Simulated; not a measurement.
**H_F in YF3 (Pnma), charge +1**

Aim: the structure, spin and electronic states of H_F in YF3 (Pnma) with charge +1. The model is a cell of 64 host atoms with 1 F taken out and 1 H put in.

Main program and level: unnamed code; plane-wave PAW DFT, PBEsol; relaxation and single points of a defect supercell at fixed charge in a uniform background.

### Step 1. The starting structure

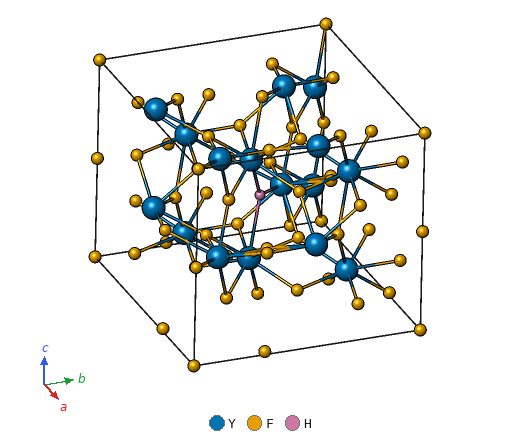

The cell as given, slightly off an axis (yttrium blue, fluorine orange, hydrogen pink). Bonds to atoms that aren't drawn are left out. Some periodic images of atoms are drawn too.

The cell holds 64 atoms: 16 Y, 47 F and 1 H. Its edges and angles: a = 9.320 Å, b = 9.320 Å, c = 8.738 Å, α = 90.0°, β = 90.0°, γ = 85.6°. It derives from YF3 (space group Pnma). Nearest the centre at fractional (0.363, 0.387, 0.545): H51 at 0.00 Å, Y37 at 2.28 Å, Y1 at 2.29 Å, Y5 at 2.50 Å, F15 at 2.57 Å, F31 at 2.57 Å, F41 at 2.76 Å, F58 at 2.76 Å. The cell carries charge +1.

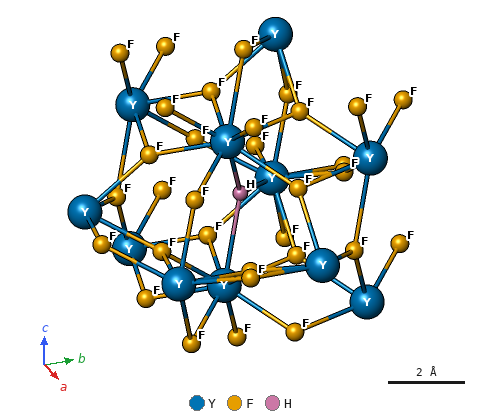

The atoms within 5 Å of the centre.

Coordinates:

```xyz
64
Lattice="6.3310 6.8394 0.0000 -6.3310 6.8394 0.0000 0.0000 0.0000 8.7381" Properties=species:S:1:pos:R:3 pbc="T T T"
Y    -2.3368    5.1295    4.1010
Y     3.9943    5.1295    4.1010
Y    -0.8287    1.7098    1.9165
Y    -0.8287    8.5492    1.9165
Y     0.8287    5.1295    2.4525
Y     0.8287   11.9689    2.4525
Y    -3.9943    8.5492    0.2680
Y     2.3368    8.5492    0.2680
F     1.0450    2.9878    1.6515
F     1.0450    9.8272    1.6515
F     2.1205    3.8515    3.8360
F     2.1205   10.6909    3.8360
F    -2.1205    7.2712    0.5330
F     4.2105    7.2712    0.5330
F    -1.0450    6.4075    2.7175
F     5.2860    6.4075    2.7175
F    -3.0192    8.5492    2.5753
F     3.3118    8.5492    2.5753
F    -0.1463    5.1295    0.3908
F    -0.1463   11.9689    0.3908
F     0.1463    1.7098    3.9782
F     0.1463    8.5492    3.9782
F    -3.3118    5.1295    1.7937
F     3.0192    5.1295    1.7937
F    -5.2860    7.2712    1.6515
F     1.0450    7.2712    1.6515
F    -4.2105    6.4075    3.8360
F     2.1205    6.4075    3.8360
F    -2.1205    2.9878    0.5330
F    -2.1205    9.8272    0.5330
F    -1.0450    3.8515    2.7175
F    -1.0450   10.6909    2.7175
Y    -2.3368    5.1295    8.4700
Y     3.9943    5.1295    8.4700
Y    -0.8287    1.7098    6.2855
Y    -0.8287    8.5492    6.2855
Y     0.8287    5.1295    6.8216
Y     0.8287   11.9689    6.8216
Y    -3.9943    8.5492    4.6370
Y     2.3368    8.5492    4.6370
F     1.0450    2.9878    6.0206
F     1.0450    9.8272    6.0206
F     2.1205    3.8515    8.2051
F     2.1205   10.6909    8.2051
F    -2.1205    7.2712    4.9020
F     4.2105    7.2712    4.9020
F    -1.0450    6.4075    7.0865
F     5.2860    6.4075    7.0865
F    -3.0192    8.5492    6.9444
F     3.3118    8.5492    6.9444
H    -0.1463    5.1295    4.7598
F    -0.1463   11.9689    4.7598
F     0.1463    1.7098    8.3472
F     0.1463    8.5492    8.3472
F    -3.3118    5.1295    6.1627
F     3.0192    5.1295    6.1627
F    -5.2860    7.2712    6.0206
F     1.0450    7.2712    6.0206
F    -4.2105    6.4075    8.2051
F     2.1205    6.4075    8.2051
F    -2.1205    2.9878    4.9020
F    -2.1205    9.8272    4.9020
F    -1.0450    3.8515    7.0865
F    -1.0450   10.6909    7.0865
```

Known beforehand: the electronic dielectric constant, (2.82, 2.74, 2.68), and the static one, (10.04, 9.91, 15.72), from a response run on this crystal (DFPT, PBEsol) at that run's own cell.

The cell's shortest repeat is 8.7 Å.

The total moment is held at 1 μB.

### Step 2. Geometry, PBEsol

Random displacements of about 0.05 Å break the site symmetry at the start, so that the relaxation can reach a distorted minimum if there is one. Forces are taken at one point at (¼, ¼, ¼). The cell holds 1 electron fewer than the neutral one, with a uniform background that keeps it neutral on the whole. The electron count is odd, so at least one spin is unpaired; this run locks the moment at 1 μB.

Input file qp1_M1.relax/input.yaml:

```yaml
crystal:
  lattice:
    - [6.33103595, 6.83936158, 0.0]
    - [-6.33103595, 6.83936158, 0.0]
    - [0.0, 0.0, 4.36903083]
  atoms:
    - { symbol: "Y", position: [0.19045052, 0.55954948, 0.93865484] }
    - { symbol: "Y", position: [0.69045052, 0.05954948, 0.93865484] }
    - { symbol: "Y", position: [0.05954948, 0.19045052, 0.43865484] }
    - { symbol: "Y", position: [0.55954948, 0.69045052, 0.43865484] }
    - { symbol: "Y", position: [0.44045052, 0.30954948, 0.56134516] }
    - { symbol: "Y", position: [0.94045052, 0.80954948, 0.56134516] }
    - { symbol: "Y", position: [0.30954948, 0.94045052, 0.06134516] }
    - { symbol: "Y", position: [0.80954948, 0.44045052, 0.06134516] }
    - { symbol: F, position: [0.30095837, 0.13589913, 0.3780092] }
    - { symbol: F, position: [0.80095837, 0.63589913, 0.3780092] }
    - { symbol: F, position: [0.44904163, 0.11410087, 0.8780092] }
    - { symbol: F, position: [0.94904163, 0.61410087, 0.8780092] }
    - { symbol: F, position: [0.36410087, 0.69904163, 0.1219908] }
    - { symbol: F, position: [0.86410087, 0.19904163, 0.1219908] }
    - { symbol: F, position: [0.38589913, 0.55095837, 0.6219908] }
    - { symbol: F, position: [0.88589913, 0.05095837, 0.6219908] }
    - { symbol: F, position: [0.38655222, 0.86344778, 0.58945129] }
    - { symbol: F, position: [0.88655222, 0.36344778, 0.58945129] }
    - { symbol: F, position: [0.36344778, 0.38655222, 0.08945129] }
    - { symbol: F, position: [0.86344778, 0.88655222, 0.08945129] }
    - { symbol: F, position: [0.13655222, 0.11344778, 0.91054871] }
    - { symbol: F, position: [0.63655222, 0.61344778, 0.91054871] }
    - { symbol: F, position: [0.11344778, 0.63655222, 0.41054871] }
    - { symbol: F, position: [0.61344778, 0.13655222, 0.41054871] }
    - { symbol: F, position: [0.11410087, 0.94904163, 0.3780092] }
    - { symbol: F, position: [0.61410087, 0.44904163, 0.3780092] }
    - { symbol: F, position: [0.13589913, 0.80095837, 0.8780092] }
    - { symbol: F, position: [0.63589913, 0.30095837, 0.8780092] }
    - { symbol: F, position: [0.05095837, 0.38589913, 0.1219908] }
    - { symbol: F, position: [0.55095837, 0.88589913, 0.1219908] }
    - { symbol: F, position: [0.19904163, 0.36410087, 0.6219908] }
    - { symbol: F, position: [0.69904163, 0.86410087, 0.6219908] }
  supercell: [1, 1, 2]
  defects: [{ substitution: { at: 50, symbol: H } }]
total_charge: 1
basis:
  ecutwfc: 420
  xc_grid: 2
hamiltonian:
  xc: pbesol
kpoints:
  mp_grid: { grid: [1, 1, 1], shift: [0.25, 0.25, 0.25] }
magnetization:
  spin_polarized: true
  initial_magnetization: 1
  spin_locking: { lock_magnetization: hard }
scf:
  occupations: { method: fixed }
  max_iter: 100
output:
  forces: true
  charged_corrections: { epsilon: [2.82, 2.74, 2.68], static_epsilon: [10.04, 9.91, 15.72] }
relax:
  f_tol: 0.02
  max_steps: 80
  random_displacement: { amplitude: 0.05, seed: 4978 }
checkpoint:
  write: "../qp1_M1.relax.run"
  compress: false
  write_wavefunctions: true
  write_every: 100000
```

On the command line:

```sh
$ dft run input.yaml --threads 4 --pin off --max-ram 7536MiB --backend cpu --events-out ev --progress --plain --runs-dir out
```

Numbers of over 12 decimals in the logs are rounded to 6 here.

Output:

```text
[... repeated set-up lines and file paths are left out, and long positions are rounded to six places ...]
Engine: dft, aarch64-unknown-linux-gnu
Pseudopotentials: kind: paw
Pseudopotential: Y, paw, valence charge 11, recommended cutoff 420 eV (normal), Y.paw
Pseudopotential: F, paw, valence charge 7, recommended cutoff 420 eV (normal), F.paw
Pseudopotential: H, paw, valence charge 1, recommended cutoff 420 eV (normal), H.paw
Functional definition: PBEsol
  exchange = pbesol_x
  correlation = pbesol_c
Crystal: 64 atoms, lattice volume = 756.720 Å³
Basis set: ecut = 420 eV, 14795 PW (Γ), exchange–correlation on 128×128×120 points (8 copies of the dense FFT grid, shifted against one another)
Bands: 317, of which v1, the nominal top of the filled ones, is band 253 counted from 1 (252 counted from 0)
Symmetry: 1 space group operations
k-points: 1
Non-local potential: Y, projectors of the file, l = 0: 3, l = 1: 2, l = 2: 2, l = 3: 1
Non-local potential: F, projectors of the file, l = 0: 2, l = 1: 2, l = 2: 1
Non-local potential: H, projectors of the file, l = 0: 2, l = 1: 1
PAW form: soft (Blöchl's): semilocal exchange-correlation on the pseudo side does not see the compensation charge
PAW frozen core: Y, regenerated for the run's functional, and the local potential with it (the file was generated under x = pbe(κ = 0.804, μ = 0.219515), c = pbe(β = 0.066725))
PAW frozen core: F, regenerated for the run's functional, and the local potential with it (the file was generated under x = pbe(κ = 0.804, μ = 0.219515), c = pbe(β = 0.066725))
PAW one-centre angular grid: Y, 590 points (default); XC on 64 Gauss nodes
PAW one-centre angular grid: F, 110 points (default); XC on 64 Gauss nodes
PAW one-centre angular grid: H, 110 points (default); XC on 64 Gauss nodes
Initial density: superposition of atomic densities (chi_scale 0.1, normalization cell, long waves kept (reshape's long-wave potential 0.31 eV rms))
Starting moments: Σ|m| = 1 μB on 64 of 64 sites
Initial wavefunctions: pseudopotential atomic-orbital guess
Functional: x = pbesol(κ = 0.804, μ = 0.123457), c = pbesol(β = 0.046)
SCF iter   1: F=—  HF=-98518.286974 eV  |F-HF|=—  |Δ(HF+E_count)|=         —  Δρ=5.59e-2 (↑5.26e-2 ↓5.59e-2)  dr2=8.92e1  dr2_m=3.86e-1  M=1.000 μB ∫|m|=1.078 μB  β_m=0.30  ethr=3.10e-3  ⟨swp⟩=5.0  Hψ=1803  notcnv=0  defer=122
preconditioner: auto → Resta (q_TF=auto, 2.550 Å⁻¹)  ε∞=4.4  [insulator: Δε(μ)=0.073 eV  Ē_g=16.039 eV  n_scr=218 (ndim 8)  ℏωp=29.4 eV  f_vac=0.000  ε∞_Penn≈4.4]
spin=Collinear: Resta preconditioning applied to the charge; magnetization (m = ρ↑ − ρ↓) channel mixes plain (no charge-response kernel on spin).
SCF iter   2: F=—  HF=-98499.953631 eV  |F-HF|=—  |Δ(HF+E_count)|=    1.83e1  Δρ=2.67e-2 (↑2.24e-2 ↓2.67e-2)  dr2=2.47e1  dr2_m=2.81e-1  M=1.000 μB ∫|m|=1.094 μB  β_m=0.40  ethr=3.10e-3  ⟨swp⟩=3.0  Hψ=1016  notcnv=0  defer=125
SCF iter   3: F=—  HF=-98494.449974 eV  |F-HF|=—  |Δ(HF+E_count)|=    5.50e0  Δρ=2.01e-2 (↑1.17e-2 ↓2.01e-2)  dr2=8.01e0  dr2_m=3.32e-1  M=1.000 μB ∫|m|=1.121 μB  β_m=0.42  ethr=3.10e-3  ⟨swp⟩=3.0  Hψ=1034  notcnv=0  defer=125
SCF iter   4: F=—  HF=-98493.328865 eV  |F-HF|=—  |Δ(HF+E_count)|=    1.12e0  Δρ=1.30e-2 (↑6.08e-3 ↓1.30e-2)  dr2=3.09e0  dr2_m=2.68e-1  M=1.000 μB ∫|m|=1.132 μB  β_m=0.53  ethr=1.59e-3  ⟨swp⟩=2.0  Hψ=734  notcnv=0  defer=125
SCF iter   5: F=—  HF=-98492.931076 eV  |F-HF|=—  |Δ(HF+E_count)|=   3.98e-1  Δρ=5.95e-3 (↑4.39e-3 ↓5.95e-3)  dr2=8.77e-1  dr2_m=7.00e-2  M=1.000 μB ∫|m|=1.087 μB  β_m=0.75  ethr=6.12e-4  ⟨swp⟩=3.5  Hψ=940  notcnv=0  defer=125
SCF iter   6: F=—  HF=-98492.884953 eV  |F-HF|=—  |Δ(HF+E_count)|=   4.61e-2  Δρ=2.96e-3 (↑2.66e-3 ↓2.96e-3)  dr2=1.79e-1  dr2_m=1.15e-3  M=1.000 μB ∫|m|=1.051 μB  β_m=0.69  ethr=1.74e-4  ⟨swp⟩=4.0  Hψ=1027  notcnv=0  defer=125
SCF iter   7: F=—  HF=-98492.860261 eV  |F-HF|=—  |Δ(HF+E_count)|=   2.47e-2  Δρ=1.30e-3 (↑6.94e-4 ↓1.30e-3)  dr2=2.10e-2  dr2_m=1.75e-3  M=1.000 μB ∫|m|=1.050 μB  β_m=0.80  ethr=3.54e-5  ⟨swp⟩=3.0  Hψ=996  notcnv=0  defer=125
SCF iter   8: F=—  HF=-98492.866123 eV  |F-HF|=—  |Δ(HF+E_count)|=   5.86e-3  Δρ=5.84e-4 (↑3.37e-4 ↓5.84e-4)  dr2=4.93e-3  dr2_m=2.97e-4  M=1.000 μB ∫|m|=1.051 μB  β_m=0.79  ethr=4.16e-6  ⟨swp⟩=2.0  Hψ=895  notcnv=0  defer=125
SCF iter   9: F=—  HF=-98492.868118 eV  |F-HF|=—  |Δ(HF+E_count)|=   1.99e-3  Δρ=2.94e-4 (↑1.83e-4 ↓2.94e-4)  dr2=1.29e-3  dr2_m=8.00e-5  M=1.000 μB ∫|m|=1.052 μB  β_m=0.69  ethr=9.77e-7  ⟨swp⟩=2.0  Hψ=1026  notcnv=0  defer=125
SCF iter  10: F=—  HF=-98492.868124 eV  |F-HF|=—  |Δ(HF+E_count)|=   6.72e-6  Δρ=1.01e-4 (↑5.89e-5 ↓1.01e-4)  dr2=9.48e-5  dr2_m=1.86e-5  M=1.000 μB ∫|m|=1.052 μB  β_m=0.84  ethr=2.55e-7  ⟨swp⟩=2.0  Hψ=799  notcnv=0  defer=125
SCF iter  11: F=—  HF=-98492.868181 eV  |F-HF|=—  |Δ(HF+E_count)|=   5.64e-5  Δρ=5.75e-5 (↑4.05e-5 ↓5.75e-5)  dr2=4.53e-5  dr2_m=2.06e-6  M=1.000 μB ∫|m|=1.052 μB  β_m=0.71  ethr=1.88e-8  ⟨swp⟩=2.0  Hψ=986  notcnv=0  defer=125
SCF iter  12: F=—  HF=-98492.868175 eV  |F-HF|=—  |Δ(HF+E_count)|=   5.83e-6  Δρ=3.28e-5 (↑2.16e-5 ↓3.28e-5)  dr2=1.56e-5  dr2_m=7.66e-7  M=1.000 μB ∫|m|=1.052 μB  β_m=0.61  ethr=8.98e-9  ⟨swp⟩=2.0  Hψ=986  notcnv=0  defer=125
SCF iter  13: F=-98492.868176 eV  HF=-98492.868176 eV  |F-HF|=3.11e-7  |Δ(HF+E_count)|=   7.46e-7  Δρ=8.04e-6 (↑7.01e-6 ↓8.04e-6)  dr2=1.34e-6  dr2_m=3.25e-8  M=1.000 μB ∫|m|=1.052 μB  ethr=1.98e-9  ⟨swp⟩=3.0  Hψ=1430  notcnv=0
SCF 1 converged in 13 iterations: F = -98492.868176 eV  dr2 = 1.34e-6
  greatest PAW one-centre occupation: 0.993 electrons in one spin orbital (limit 2), on the Y atom at site 2 (counted from 0), in its partial waves of l = 0
relax step   1: F+E_penalty+E_count = -98492.86817607 eV  Δ(F+E_penalty+E_count) = +0.000e0 eV  max|allowed force component| = 2.705e0 eV/Å  Δτ_max = 0.0000 Å  (13 SCF iters, dr2 threshold 1.00e-5 eV, accepted)
[... the SCF cycles and remarks between the steps are left out from here to the last step ...]
relax step   2: F+E_penalty+E_count = -98494.46064607 eV  Δ(F+E_penalty+E_count) = -1.592e0 eV  max|allowed force component| = 5.922e-1 eV/Å  Δτ_max = 0.1949 Å  (7 SCF iters, dr2 threshold 1.00e-4 eV, accepted)
relax step   3: F+E_penalty+E_count = -98494.68804753 eV  Δ(F+E_penalty+E_count) = -2.274e-1 eV  max|allowed force component| = 3.206e-1 eV/Å  Δτ_max = 0.1133 Å  (6 SCF iters, dr2 threshold 2.19e-5 eV, accepted)
relax step   4: F+E_penalty+E_count = -98494.75765159 eV  Δ(F+E_penalty+E_count) = -6.960e-2 eV  max|allowed force component| = 1.536e-1 eV/Å  Δτ_max = 0.0961 Å  (7 SCF iters, dr2 threshold 6.43e-6 eV, accepted)
relax step   5: F+E_penalty+E_count = -98494.77365805 eV  Δ(F+E_penalty+E_count) = -1.601e-2 eV  max|allowed force component| = 7.231e-2 eV/Å  Δτ_max = 0.0861 Å  (7 SCF iters, dr2 threshold 5.41e-6 eV, accepted)
relax step   6: F+E_penalty+E_count = -98494.79220089 eV  Δ(F+E_penalty+E_count) = -1.854e-2 eV  max|allowed force component| = 8.245e-2 eV/Å  Δτ_max = 0.1985 Å  (8 SCF iters, dr2 threshold 1.16e-6 eV, accepted)
relax step   7: F+E_penalty+E_count = -98494.80669838 eV  Δ(F+E_penalty+E_count) = -1.450e-2 eV  max|allowed force component| = 5.091e-2 eV/Å  Δτ_max = 0.1969 Å  (8 SCF iters, dr2 threshold 1.51e-6 eV, accepted)
relax step   8: F+E_penalty+E_count = -98494.76957033 eV  Δ(F+E_penalty+E_count) = +3.713e-2 eV  max|allowed force component| = 3.402e-1 eV/Å  Δτ_max = 0.1236 Å  (8 SCF iters, dr2 threshold 9.88e-7 eV, rejected (line search))
relax step   9: F+E_penalty+E_count = -98494.81067466 eV  Δ(F+E_penalty+E_count) = -3.976e-3 eV  max|allowed force component| = 3.179e-2 eV/Å  Δτ_max = 0.0610 Å  (9 SCF iters, accepted)
relax step  10: F+E_penalty+E_count = -98494.81068084 eV  Δ(F+E_penalty+E_count) = -6.180e-6 eV  max|allowed force component| = 2.989e-2 eV/Å  Δτ_max = 0.0283 Å  (8 SCF iters, accepted)
relax step  11: F+E_penalty+E_count = -98494.81085620 eV  Δ(F+E_penalty+E_count) = -1.754e-4 eV  max|allowed force component| = 2.403e-2 eV/Å  Δτ_max = 0.0175 Å  (7 SCF iters, accepted)
SCF iter   1: F=—  HF=-98494.809296 eV  |F-HF|=—  |Δ(HF+E_count)|=         —  Δρ=1.01e-4 (↑1.01e-4 ↓8.29e-5)  dr2=5.10e-5  dr2_m=4.47e-5  M=1.000 μB ∫|m|=1.031 μB  β_m=0.30  ethr=8.51e-8  ⟨swp⟩=4.5  Hψ=1238  notcnv=0  defer=124
SCF iter   2: F=—  HF=-98494.810779 eV  |F-HF|=—  |Δ(HF+E_count)|=   1.48e-3  Δρ=7.38e-5 (↑7.38e-5 ↓5.84e-5)  dr2=2.29e-5  dr2_m=2.41e-5  M=1.000 μB ∫|m|=1.031 μB  β_m=0.65  ethr=1.01e-8  ⟨swp⟩=2.0  Hψ=960  notcnv=0  defer=116
SCF iter   3: F=—  HF=-98494.810938 eV  |F-HF|=—  |Δ(HF+E_count)|=   1.59e-4  Δρ=9.62e-6 (↑9.62e-6 ↓7.30e-6)  dr2=9.56e-7  dr2_m=1.71e-7  M=1.000 μB ∫|m|=1.031 μB  β_m=0.66  ethr=4.53e-9  ⟨swp⟩=3.0  Hψ=1037  notcnv=0  defer=120
SCF iter   4: F=—  HF=-98494.810938 eV  |F-HF|=—  |Δ(HF+E_count)|=   4.78e-7  Δρ=3.05e-6 (↑3.05e-6 ↓2.65e-6)  dr2=1.93e-7  dr2_m=8.90e-9  M=1.000 μB ∫|m|=1.031 μB  β_m=0.68  ethr=1.89e-10  ⟨swp⟩=2.0  Hψ=990  notcnv=0  defer=120
SCF iter   5: F=-98494.810938 eV  HF=-98494.810938 eV  |F-HF|=8.44e-9  |Δ(HF+E_count)|=   1.12e-8  Δρ=7.80e-7 (↑7.29e-7 ↓7.80e-7)  dr2=2.25e-8  dr2_m=4.84e-10  M=1.000 μB ∫|m|=1.031 μB  ethr=1.98e-11  ⟨swp⟩=3.0  Hψ=1430  notcnv=0
SCF 12 converged in 5 iterations: F = -98494.810938 eV  dr2 = 2.25e-8
relax step  12: F+E_penalty+E_count = -98494.81093836 eV  Δ(F+E_penalty+E_count) = -8.216e-5 eV  max|allowed force component| = 2.372e-3 eV/Å  Δτ_max = 0.0056 Å  (5 SCF iters, accepted)
NSCF: frozen V_eff on 1 k-points
the band table was solved once a step of the walk had ended and its energy, with any forces and stress, was formed, with the checks that follow a solve (2642 applications of the Hamiltonian). They found nothing against the state; [...]
SCF converged after 5 iterations
Magnetization: 1.0000 μB (253.0000 up, 252.0000 down)
Absolute magnetization: 1.0310 μB (∫|ρ↑−ρ↓|, with the PAW one-centre terms)
Spin contamination: 0.0018 ħ² per cell (⟨S²⟩ above its minimum at these occupations)
Per-site moments (μB) at R_I (Å): [(0.00404299, 0.918393), (8.019509887291265e-5, 0.937839), (0.000275768, 0.935624), [... 61 left out ...]
Free energy (F): -98494.810938 eV
Harris-Foulkes:  -98494.810938 eV  (|F-HF|=8.44e-9)
Internal energy: -98494.810938 eV  (E = F + TS)
E sigma→0 (E₀):  -98494.810938 eV
Fermi energy:    6.236258 (↑ 6.236258, ↓ 5.489252) eV
--- Per-component energies (eV) ---
  E_band       = -2572.910703
  E_kinetic    = 14592.089775
  E_local      = -32707.594737  (includes V_loc(G=0)·N_el)
  E_nonlocal   = 4281.355048
  E_hartree    = 11603.240018
  E_xc         = -6472.992981
  E_vxc        = -7977.282815  (∫ρ·V_xc dr)
  E_paw        = -53477.905696  (= ΣΔE_a)
  E_vpaw       = -3968.054451  (= ΣTr[D̂ρ^β])
  E_aug_tail   = 0.095287  (compensation charges beyond the density's cutoff)
  E_ewald      = -36317.472821
  E_core_change = 4.375168  (= ΣΔE_core)
  E_smearing   = -0.000000  (= −TS)
  E_closure    = -0.000000  (closes the sum)
  E_deformation_potential = 16.864987  (in the stress; not in F)
  Σ components = -98494.810938   (vs F -98494.810938, Δ=0.00e0)
--- Forces (eV/Å), atoms counted from 1 ---
  atom   1  Y     -0.00213408    -0.00133710    -0.00105652
  atom   2  Y     -0.00090783    -0.00035656     0.00103278
  [... 2 atoms left out ...]
  atom   5  Y      0.00036827    -0.00098139    -0.00215469
  [... 5 atoms left out ...]
  atom  11  F     -0.00102903     0.00037281    -0.00031455
  [... 3 atoms left out ...]
  atom  15  F      0.00052581    -0.00129888     0.00164727
  [... 12 atoms left out ...]
  atom  28  F     -0.00045695     0.00092278     0.00017010
  [... 2 atoms left out ...]
  atom  31  F     -0.00010928     0.00035295     0.00098699
  [... 5 atoms left out ...]
  atom  37  Y      0.00190074    -0.00020449     0.00199231
  [... 3 atoms left out ...]
  atom  41  F     -0.00237242     0.00200631    -0.00003263
  [... 9 atoms left out ...]
  atom  51  H      0.00030079    -0.00153199    -0.00024107
  [... 6 atoms left out ...]
  atom  58  F     -0.00052538    -0.00015746    -0.00011801
  [... 6 atoms left out ...]
  max |Σ_I F_I| component: 7.58e-5 eV/Å
--- Charged-cell corrections in eV (Makov–Payne, q = +1.000 e, ε = [10.040, 9.910, 15.720]) ---
  F (periodic)     = -98494.810938  (uncorrected; the corrections below are reported, never added to it)
  E_corr1          = +0.187644  (monopole, q²α_M/2ε̄L, of the cell on which ε is isotropic)
  F Makov-Payne    = -98494.623294  (F + E_corr1; no measured alignment; for a localised charge, not one spread in a band: unchecked)
  no potential alignment in this run, which stands beside a crystal: run the host's input off dft write-host-input, and read the two finished runs by dft place-levels (neither reads a slab, a wire or a sheet, whose cell leaves a vacuum)
--- Band table (eV) ---
  k-point 0 ↑: bands = ["-33.1825", "-33.1556", "-33.0338", "-32.9895", [... 309 left out ...] "15.5160", "15.5372", "15.5647", "15.6010"]
  k-point 0 ↓: bands = ["-33.1773", "-33.1466", "-33.0328", "-32.9894", [... 309 left out ...] "15.5260", "15.5426", "15.5724", "15.6085"]
--- Relaxed structure (12 steps of the walk, 11 accepted, 0 SCFs on fresh bases) ---
  F+E_penalty+E_count = -98494.81093836 eV   max|allowed force component| = 2.372e-3 eV/Å
  atoms:
    - { symbol: Y, position: [0.180540, 0.571321, 0.460513] }
    - { symbol: Y, position: [0.689650, 0.061554, 0.472845] }
    [... 2 atoms left out ...]
    - { symbol: Y, position: [0.449786, 0.302449, 0.261551] }
    [... 5 atoms left out ...]
    - { symbol: F, position: [0.446381, 0.121376, 0.437422] }
    [... 3 atoms left out ...]
    - { symbol: F, position: [0.393358, 0.536180, 0.330214] }
    [... 12 atoms left out ...]
    - { symbol: F, position: [0.629779, 0.303765, 0.437559] }
    [... 2 atoms left out ...]
    - { symbol: F, position: [0.212782, 0.358524, 0.326845] }
    [... 5 atoms left out ...]
    - { symbol: Y, position: [0.445606, 0.307627, 0.800219] }
    [... 3 atoms left out ...]
    - { symbol: F, position: [0.306558, 0.145678, 0.685944] }
    [... 9 atoms left out ...]
    - { symbol: H, position: [0.325638, 0.327842, 0.542036] }
    [... 6 atoms left out ...]
    - { symbol: F, position: [0.604748, 0.444885, 0.684793] }
    [... 6 atoms left out ...]
```

It took 5.3 min on 4 threads of Arm Neoverse V1, shared host; peak memory 2.7 GiB.

[end of part 1 of 2]

[Logs are printed without paths, hosts, clocks, repeated set-up lines and the standing remarks that a program may print on its own settings, such as how far it seeks lower states.]

[Hosts, paths, dates, database ids (printed as entryN), source tags and the programs' standing remarks are cut or masked in the printed files.]

[A defect's name tells the site on which it was built; relaxed atoms can leave that site.]

[For some hosts the program warned that the k-mesh of the response run may be too coarse for force constants and the static dielectric constant; such warnings are not shown here.]
